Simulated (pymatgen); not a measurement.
# Sr₃AsN: powder lines when the lattice is scaled

Sr₃AsN (space group Pm3̄m, No. 221), a = 5.096 Å (computed by DFT). Kinematic patterns for Cu Kα radiation (1.5418 Å), computed for this cell and for copies with all axes scaled by −1.0 % and +1.0 %.

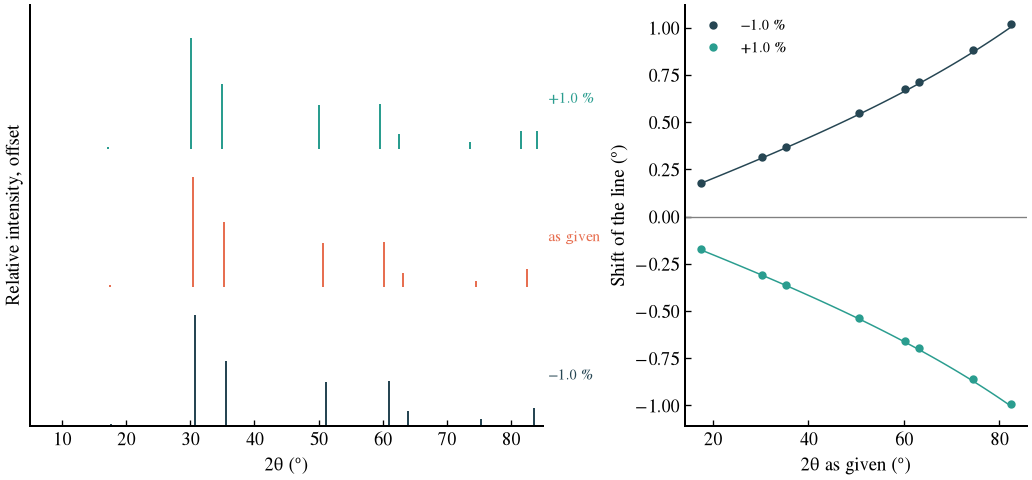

When every axis shrinks by 1.0 %, (100) at 17.40° moves by 0.18° and (331) at 82.52° by 1.02°. Differentiating Bragg's law gives Δ(2θ) = −2 tan θ · Δd/d (the curves on the right), so the same strain shifts lines at high angles most. That's why lattice constants are best taken from them. The structure is taken as given: this run doesn't tell whether it is the form that the compound takes at room conditions.

What the underlying runs cost (pymatgen, X-ray powder pattern, Sr3AsN): 3 runs, 1.4 s each, on 1 thread of Arm Neoverse V2, shared host.
